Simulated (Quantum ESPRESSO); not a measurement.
# Bands of Mg₂Ge along high-symmetry lines

Mg₂Ge, cubic, space group Fm3̄m (No. 225); a = 6.378 Å. The bands below were computed with PBE in Quantum ESPRESSO (a plane-wave cutoff of 544 eV and 10 × 10 × 10 k-points). Zero is the top of the valence band.

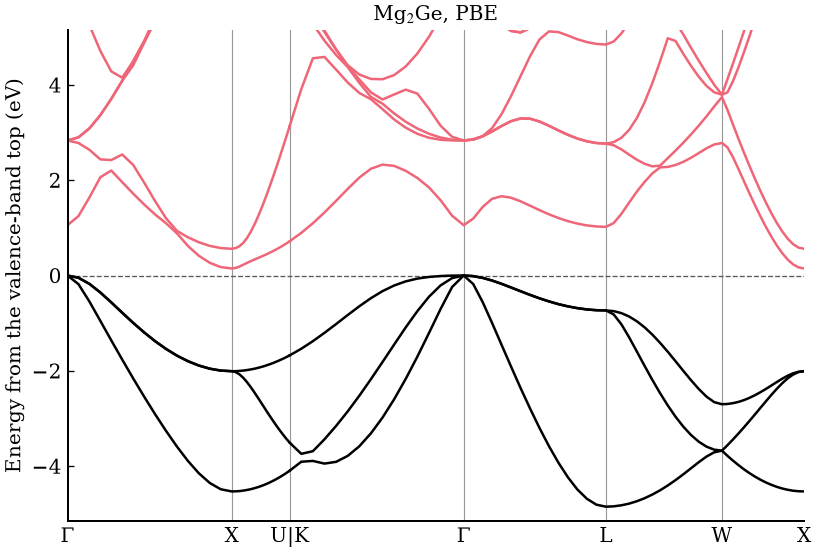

Along this path the valence-band top lies at Γ and the conduction-band bottom at X. That makes an indirect gap of 0.15 eV. Vertical transitions start at 1.06 eV, at Γ. The uppermost set of filled bands, three in number, spans 4.9 eV on these lines. PBE as a rule gives too small a gap, so the measured one is probably larger. Spin–orbit coupling isn't included.

Measured cost of this study's runs, whether or not they are used above (Quantum ESPRESSO's pw.x, PBE, Mg2Ge, 3 atoms, cutoff 544.2 eV), all on 4 MPI ranks of Arm Neoverse N1, shared host:

| run | k-mesh | wall time |
| --- | --- | --- |
| SCF | 10×10×10 | 18 s |
| bands at fixed density | – | 22 s |

Each time is that of one step. Some steps read the files of earlier runs, which need not all be listed here.

[This study's Quantum ESPRESSO runs used version 7.5.]
